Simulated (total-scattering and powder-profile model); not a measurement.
# Distances between atoms in MnCO₃: the function G(r)

Rhodochrosite (MnCO₃) (space group R3̄c, No. 167), with a = 4.773 Å and c = 15.642 Å. The reduced pair distribution function G(r) below was computed from this structure for X-rays, with data up to Q = 24 Å⁻¹.

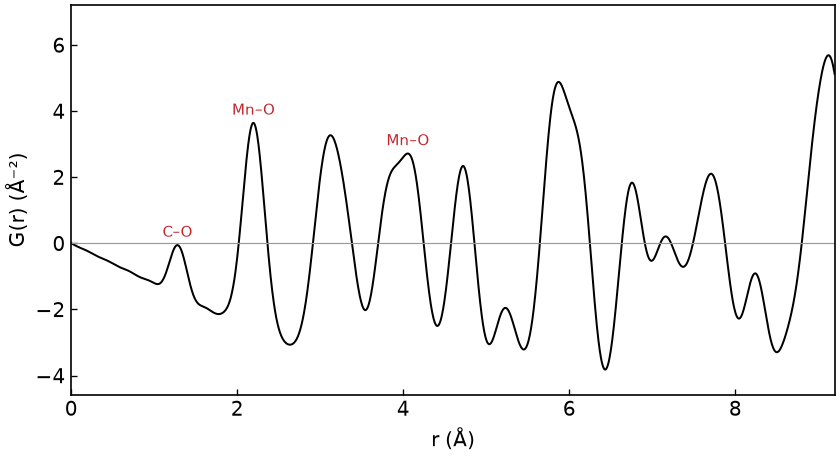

C–O pairs make the first peak, at 1.28 Å. In the structure C has three O neighbours at 1.29 Å. Next come Mn–O pairs at 2.19 Å and O–O pairs at 2.23 Å. Below the first distance there are no pairs, so G(r) falls along −4πρ₀r, here with ρ₀ = 0.097 atoms/Å³; the ripples on that line and between the peaks come from the cut at Q = 24 Å⁻¹. With X-rays a pair counts by the product of its electrons: Mn–Mn weighs 17 times as much as C–C.
